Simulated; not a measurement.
# Travelling and decaying states in Bi₂O₃

Bi₂O₃ in the monoclinic space group Cm, a = 7.004 Å, b = 3.797 Å, c = 7.346 Å and β = 110.0°. The states were computed for this cell by PBE. Shown are waves along the normal of the (100) plane, without any component across it: on the right those that travel, on the left how fast the others decay. Energies count from the highest filled level.

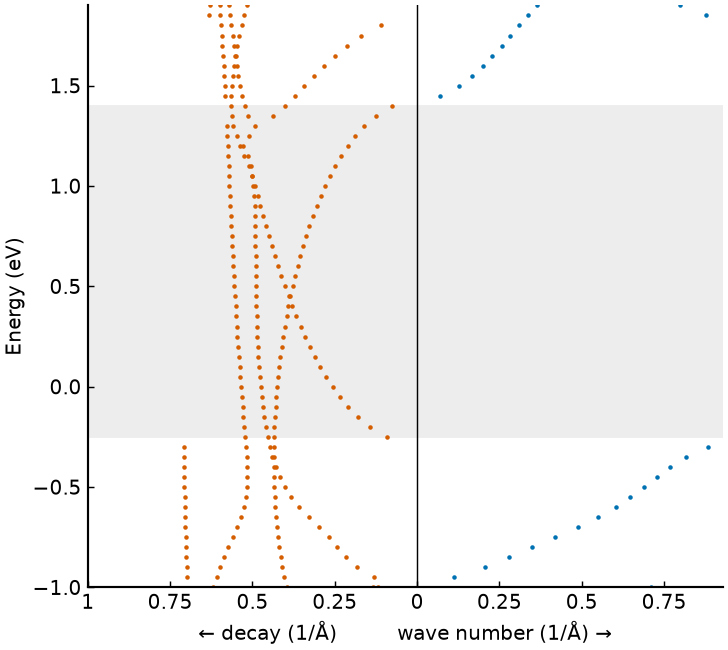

In the shaded range no wave travels along this direction; there every state dies off. The slowest one falls off by a factor e over 2.6 Å where it decays the fastest, 0.7 eV above the lower edge of that range. The chance to tunnel goes with the square of the amplitude: a layer 2.0 nm thick passes of the order of exp(−2 × 0.38 × 20) = 2 × 10⁻⁷ of the waves at that energy. PBE makes the gap too small as a rule, and with it the decay. The structure is taken as given: this run doesn't tell whether it is the form that the compound takes at room conditions.

Run time: 2.3 min on 2 threads of Intel Xeon 6975P-C (Granite Rapids), shared host (SCF and transmission, PBE, Bi2O3, 5 atoms, k-mesh 7×4×7, cutoff 420 eV).
